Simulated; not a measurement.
**Single-point calculation, with input and output: GaN**

The run: single-point calculation of GaN (P6₃mc, 8 atoms in the cell). Method and program: DFT r2SCAN, scalar-relativistic, plane waves, PAW, no spin polarisation.

The structure derives from an entry of the Crystallography Open Database. It belongs to a series of runs on one base structure; here: the relaxed cell repeated 2 times. Figures and captions count atoms from 1; the log counts them from 0 in places.

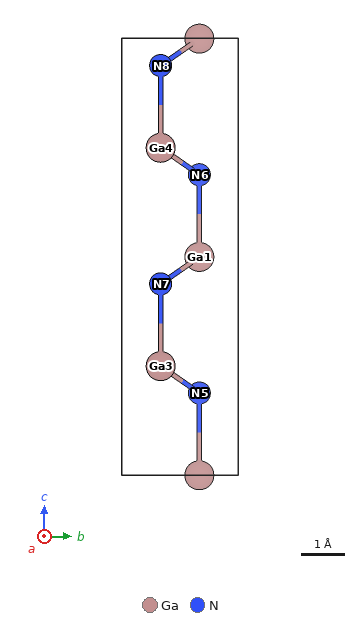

**Figure 1.** The input geometry (ball-and-stick view of the cell of the calculation, along the a axis; atoms are numbered from 1 in the order of the input). An atom can appear more than once, as a periodic image. Near neighbours in the periodic cell (some may lie outside the picture): Ga has 4 N at 1.95 Å; N has 4 Ga at 1.95 Å.

### The input
```yaml
crystal:
  lattice:
    - [3.1830984324, 0.0, 0.0]
    - [-1.5915492162, 2.7566441052, 0.0]
    - [0.0, 0.0, 10.3671924713]
  atoms:
    - { symbol: Ga, position: [0.3333333333, 0.6666666667, 0.4995550522] }
    - { symbol: Ga, position: [0.3333333333, 0.6666666667, 0.9995550522] }
    - { symbol: Ga, position: [0.6666666667, 0.3333333333, 0.2495550522] }
    - { symbol: Ga, position: [0.6666666667, 0.3333333333, 0.7495550522] }
    - { symbol: "N", position: [0.3333333333, 0.6666666667, 0.1879449478] }
    - { symbol: "N", position: [0.3333333333, 0.6666666667, 0.6879449478] }
    - { symbol: "N", position: [0.6666666667, 0.3333333333, 0.4379449478] }
    - { symbol: "N", position: [0.6666666667, 0.3333333333, 0.9379449478] }
basis:
  ecutwfc: 500
kpoints:
  mp_grid: { grid: [12, 12, 2] }
hamiltonian:
  xc: r2scan
scf:
  occupations: { method: gaussian, width: 0.05 }
output:
  forces: true
  stress: true
  eigenvalues: true
  write_density: true
  write_potential: true
  elf: true
  volumetric_format: npy
```

Run on 1 thread of Intel Xeon (Granite Rapids), 192 GiB of memory available, shared host.

Launched with:
```bash
dft run input.yaml --threads 1 --pin off --max-ram 2560MiB --backend cpu --events-out ev --progress --plain --runs-dir out
```

### What the program printed
```
Engine: dft, x86_64-unknown-linux-gnu
Pseudopotentials: kind: paw
Pseudopotential: Ga, paw, valence charge 13, recommended cutoff 500 eV (meta_gga), Ga.paw
Pseudopotential: N, paw, valence charge 5, recommended cutoff 500 eV (meta_gga), N.paw
Functional definition: r2SCAN
  parameter k0 = 0.174
  parameter k1 = 0.065
  parameter a1 = 4.9479
  exchange = r2scan_x(k0 = k0, k1 = k1, a1 = a1)
  correlation = r2scan_c
Crystal: 8 atoms, lattice volume = 90.969 Å³
Basis set: ecut = 500 eV, 2311 PW (Γ), exchange–correlation on 96×96×320 points (64 copies of the dense FFT grid, shifted against one another)
Bands: 44, of which v1, the nominal top of the filled ones, is band 36 counted from 1 (35 counted from 0)
Symmetry: 24 space group operations
Space group: P63mc (ITA 186), of the structure as read, at distance tolerance 4.5e-5 Å
k-points: 38 of 288
Non-local potential: Ga, projectors of the file, l = 0: 2, l = 1: 2, l = 2: 3, l = 3: 1
Non-local potential: N, projectors of the file, l = 0: 2, l = 1: 2, l = 2: 1
PAW form: soft (Blöchl's): semilocal exchange-correlation on the pseudo side does not see the compensation charge
PAW frozen core: Ga, regenerated for the run's functional (the file was generated under x = pbe(κ = 0.804, μ = 0.2195149727645171), c = pbe(β = 0.06672455060314922))
PAW frozen core: N, regenerated for the run's functional (the file was generated under x = pbe(κ = 0.804, μ = 0.2195149727645171), c = pbe(β = 0.06672455060314922))
PAW one-centre angular grid: Ga, 590 points (default); XC on 160 Gauss nodes
PAW one-centre angular grid: N, 302 points (default); XC on 160 Gauss nodes
Initial density: superposition of atomic densities (neutral atoms: chi_scale 0, normalization atom), corrected by the library's trained network
Initial wavefunctions: pseudopotential atomic-orbital guess
Functional: x = r2scan, c = r2scan; τ floored in thin density (d = 2e-4 eV/Å³)
SCF iter   1: F=—  HF=-16705.423212 eV  |F-HF|=—  |Δ(HF+E_count)|=         —  Δρ=1.25e-2  dr2=5.37e-2  dr2_τ=3.83e-1  ethr=1.77e-3  ⟨swp⟩=6.1  Hψ=6101  notcnv=0  defer=4
preconditioner: auto → Resta (q_TF=auto, 2.624 Å⁻¹)  ε∞=4.5  [insulator: Δε(μ)=2.312 eV  Ē_g=17.648 eV  σ=0.050 eV  W_gap=1.00  n_scr=38 (ndim 8)  ℏωp=33.0 eV  f_vac=0.008  D(μ)=0.00/eV (n_scr^D=0)  ε∞_Penn≈4.5]
SCF iter   2: F=—  HF=-16705.549743 eV  |F-HF|=—  |Δ(HF+E_count)|=   1.27e-1  Δρ=5.85e-3  dr2=1.89e-2  dr2_τ=6.44e-4  ethr=7.46e-5  ⟨swp⟩=2.0  Hψ=3518  notcnv=0  defer=132
SCF iter   3: F=—  HF=-16705.548629 eV  |F-HF|=—  |Δ(HF+E_count)|=   1.11e-3  Δρ=3.71e-3  dr2=5.36e-3  dr2_τ=1.73e-4  ethr=2.63e-5  ⟨swp⟩=3.0  Hψ=3006  notcnv=0  defer=132
SCF iter   4: F=—  HF=-16705.548689 eV  |F-HF|=—  |Δ(HF+E_count)|=   6.02e-5  Δρ=4.76e-4  dr2=1.35e-4  dr2_τ=1.71e-5  ethr=7.45e-6  ⟨swp⟩=1.0  Hψ=1540  notcnv=0  defer=132
SCF iter   5: F=—  HF=-16705.548705 eV  |F-HF|=—  |Δ(HF+E_count)|=   1.59e-5  Δρ=1.48e-4  dr2=1.01e-5  dr2_τ=1.31e-6  ethr=1.87e-7  ⟨swp⟩=2.0  Hψ=2908  notcnv=0  defer=132
SCF iter   6: F=—  HF=-16705.548714 eV  |F-HF|=—  |Δ(HF+E_count)|=   9.00e-6  Δρ=5.90e-5  dr2=3.29e-6  dr2_τ=1.54e-7  ethr=1.40e-8  ⟨swp⟩=3.0  Hψ=2908  notcnv=0  defer=132
SCF iter   7: F=-16705.548714 eV  HF=-16705.548714 eV  |F-HF|=1.08e-8  |Δ(HF+E_count)|=   4.98e-7  Δρ=5.00e-6  dr2=1.73e-8  dr2_τ=4.28e-9  ethr=1.39e-10  ⟨swp⟩=11.2  Hψ=11847  notcnv=0
SCF 1 converged in 7 iterations: F = -16705.548714 eV  dr2 = 1.73e-8
  greatest PAW one-centre occupation: 0.995 electrons in one spin orbital (limit 2), on the Ga atom at site 1 (counted from 0), in its partial waves of l = 2
```

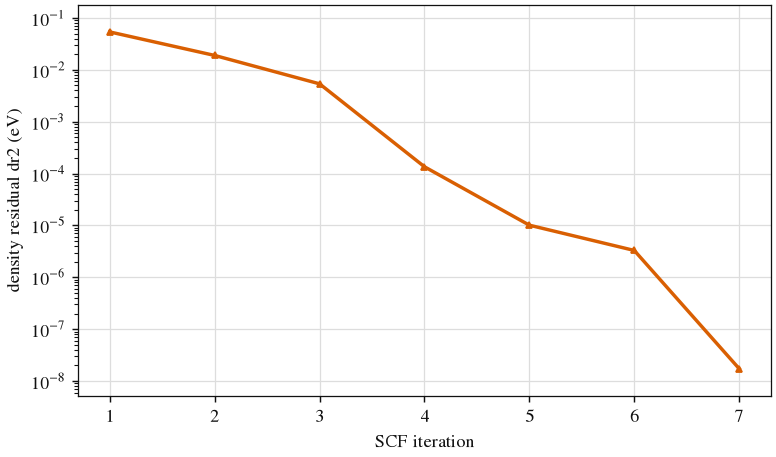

**Figure 2.** Convergence of the self-consistent field: density residual dr2 against the SCF iteration. The residual falls at every step.

```
SCF converged after 7 iterations
Free energy (F): -16705.548714 eV
Harris-Foulkes:  -16705.548714 eV  (|F-HF|=1.08e-8)
Internal energy: -16705.548714 eV  (E = F + TS)
E sigma→0 (E₀):  -16705.548714 eV
Fermi energy:    10.662397 eV
--- Per-component energies (eV) ---
  E_band       = -59.301694
  E_kinetic    = 988.735849
  E_local      = -7808.051052  (includes V_loc(G=0)·N_el)
  E_nonlocal   = 1905.956719
  E_hartree    = 3603.528136
  E_xc         = -487.097137
  E_vxc        = -574.529956  (∫ρ·V_xc dr)
  E_paw        = -8549.546276  (= ΣΔE_a)
  E_vpaw       = -1809.828530  (= ΣTr[D̂ρ^β])
  E_aug_tail   = -0.000090  (compensation charges beyond the density's cutoff)
  E_vtau       = 31.363462  (kinetic-family band-sum trace: ∫τ·v_τ [+ j·A + Jᵃ·Aᵃ] dr)
  E_ewald      = -6356.344324
  E_core_change = -2.730538  (= ΣΔE_core)
  E_smearing   = -0.000000  (= −TS)
  E_closure    = -0.000000  (closes the sum)
  Σ components = -16705.548714   (vs F -16705.548714, Δ=0.00e0)
--- Forces (eV/Å), atoms counted from 1 ---
  atom   1  Ga    -0.00000000     0.00000000     0.00043188
  atom   2  Ga    -0.00000000     0.00000000     0.00043188
  atom   3  Ga    -0.00000000    -0.00000000     0.00043188
  atom   4  Ga     0.00000000     0.00000000     0.00043188
  atom   5  N     -0.00000000    -0.00000000    -0.00043565
  atom   6  N      0.00000000    -0.00000000    -0.00043565
  atom   7  N     -0.00000000    -0.00000000    -0.00043565
  atom   8  N      0.00000000    -0.00000000    -0.00043565
  max |Σ_I F_I| component: 1.51e-5 eV/Å
--- Stress (GPa, compression-positive) ---
        0.003387       0.000000      -0.000000
        0.000000       0.003387       0.000000
        0.000000       0.000000      -0.006365
  P = ⅓ Tr σ = 0.0001 GPa (0.001 kbar)
--- Band table (eV; the first three rows and the last of 38) ---
  k-point 0: bands = ["-7.3242", "-6.7524", "-6.7524", "-6.3458", "-4.4041", "-4.3888", "-4.3888", "-4.3646", "-4.3646", "-4.3646", "-4.3646", "-4.3215", "-4.3215", "-4.1091", "-4.1091", "-4.0550", "-4.0550", "-4.0520", "-4.0520", "-4.0520", "-4.0520", "-4.0117", "-4.0117", "-2.8748", "2.2941", "5.5580", "5.5580", "8.4192", "8.4192", "8.9399", "8.9399", "8.9399", "8.9399", "9.4506", "9.4866", "9.4866", "11.8375", "14.2674", "14.2674", "14.3212", "18.6825", "18.6825", "19.4576", "20.0865"]
  k-point 1: bands = ["-7.1490", "-7.1490", "-6.4400", "-6.4400", "-4.3838", "-4.3838", "-4.3838", "-4.3838", "-4.3442", "-4.3442", "-4.3360", "-4.3360", "-4.3360", "-4.3360", "-4.0904", "-4.0904", "-4.0904", "-4.0904", "-4.0218", "-4.0218", "-4.0218", "-4.0218", "-3.3833", "-3.3833", "3.3446", "3.3446", "7.9428", "7.9428", "8.5690", "8.5690", "8.5690", "8.5690", "9.3239", "9.3239", "9.3239", "9.3239", "13.0468", "13.0468", "14.4231", "14.4231", "19.0379", "19.0379", "19.7673", "19.7673"]
  k-point 2: bands = ["-7.2558", "-6.7065", "-6.7065", "-6.3261", "-4.3977", "-4.3783", "-4.3648", "-4.3566", "-4.3566", "-4.3516", "-4.3516", "-4.3130", "-4.3074", "-4.1148", "-4.1105", "-4.1105", "-4.1098", "-4.0522", "-4.0522", "-4.0235", "-4.0101", "-3.9640", "-3.9640", "-2.8293", "2.3961", "5.5428", "5.5428", "7.9018", "8.2687", "8.5587", "8.5587", "8.8264", "8.8264", "8.8722", "9.3810", "9.4227", "12.4036", "14.6077", "14.6077", "14.7666", "18.3901", "18.3901", "19.2323", "19.5910"]
  k-point 37: bands = ["-6.1800", "-6.1800", "-6.1800", "-6.1800", "-4.3379", "-4.3379", "-4.2214", "-4.2214", "-4.2214", "-4.2214", "-4.1594", "-4.1594", "-4.0885", "-4.0885", "-4.0885", "-4.0885", "-4.0830", "-4.0830", "-4.0651", "-4.0651", "-2.4666", "-2.4666", "-2.4666", "-2.4666", "3.5793", "3.5793", "3.5793", "3.5793", "4.3763", "4.3763", "6.1793", "6.1793", "7.2462", "7.2462", "7.2462", "7.2462", "15.8680", "15.8680", "17.3366", "17.3366", "17.3366", "17.3366", "18.3167", "18.3167"]
```

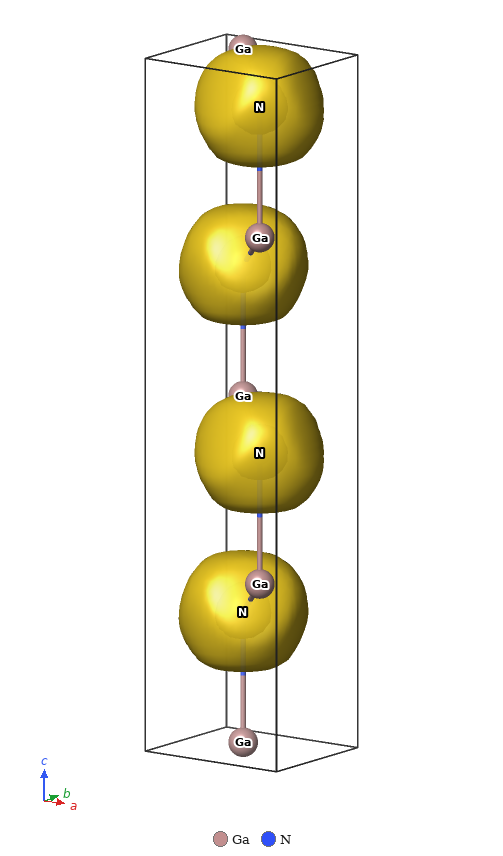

**Figure 3.** Isosurface of the electron localisation function at 0.65 (yellow), seen slightly off an axis. Core shells and regions of very low density are left out. Sticks mark near contacts. The outline is the calculation cell. Profiles from the grid: Ga–N (1.95 Å): the ELF is about 0.50 at the midpoint. Core electrons are frozen (PAW), so the fields are smoothed inside the atomic spheres.

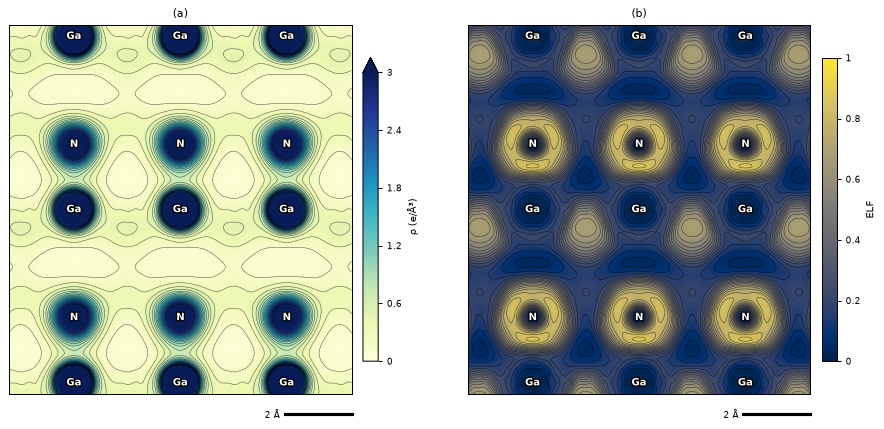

**Figure 4.** (a) valence pseudo-density; (b) ELF on the (010) plane of the calculation cell. Ga–N (1.95 Å): ρ at the midpoint is about 0.76 e/Å³; the ELF is about 0.50 at the midpoint. Away from the nuclei the density in this plane falls to 0.06 e/Å³ at its lowest.

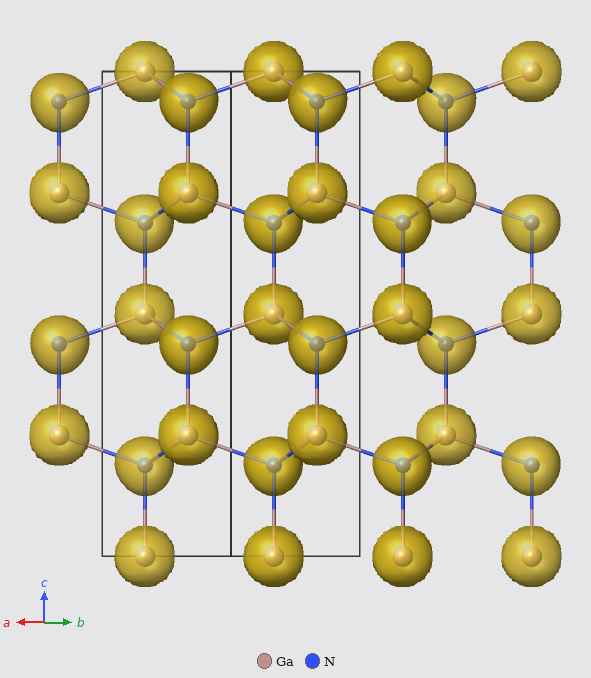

**Figure 5.** Isosurface of the valence pseudo-density at 1.5 e/Å³ (yellow), seen along [110]. Sticks mark near contacts. The outline is the calculation cell. At this value the density breaks into separate islands; it holds about 60 % of the electrons treated as valence (semicore included). It is pinched off along the Ga–N (1.95 Å) contacts. On the grid the lowest density along these lines, outside the cores, is 0.73 e/Å³ (Ga–N, 1.95 Å).

### Key numbers

```csv
quantity,value
outcome,converged
space group (tolerance 0.01 Å),P6₃mc (186)
electrons treated,72
free energy,−16705.5487 eV
Fermi energy,10.662 eV
gap on the k-point mesh,2.35 eV
pressure,0.00 GPa
largest force (length of the vector),under 0.001 eV/Å
wall time,17 s
peak memory,0.57 GiB
```
